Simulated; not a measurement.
# Se on the O site in La₂O₃: how the atoms around it move

Se on the O site in La₂O₃, a crystal with space group P3̄m1: charge state −1, in a supercell of 90 atoms whose total spin moment was set to 1 μB. The atoms were relaxed with PBEsol.

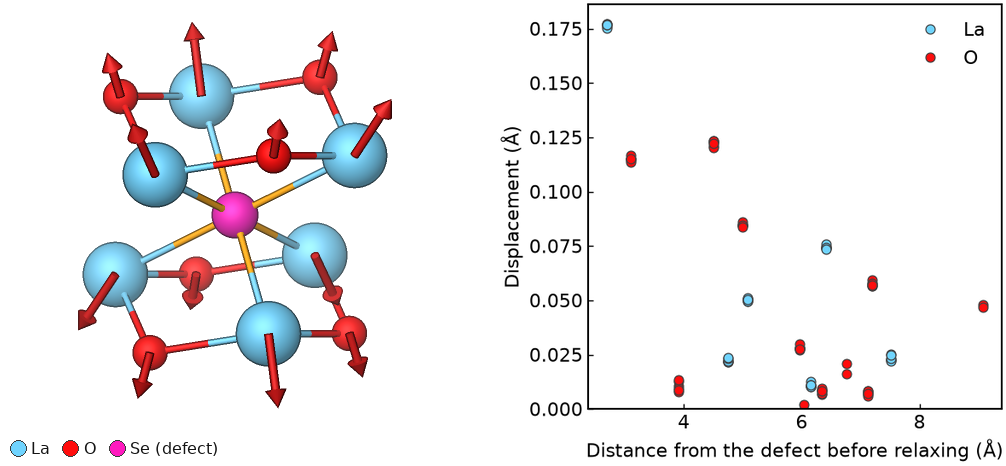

Left: the surroundings of the defect before relaxing, with arrows 8 times as long as the displacements. Right: how far each other atom moves.

The nearest neighbours of the Se atom are six La. Their distance from it grows from 2.70 to 2.86 Å on average. The largest displacement of another atom is 0.18 Å; beyond 5.9 Å, half the shortest distance between a defect and its periodic image, no atom moves by more than 0.08 Å.

Run time: 12 min on 4 threads of Arm Neoverse V1, shared host (relaxation of atoms, PBEsol, spin-polarised, La36SeO53, 90 atoms, charge -1, k-mesh 1×1×1, cutoff 420 eV).
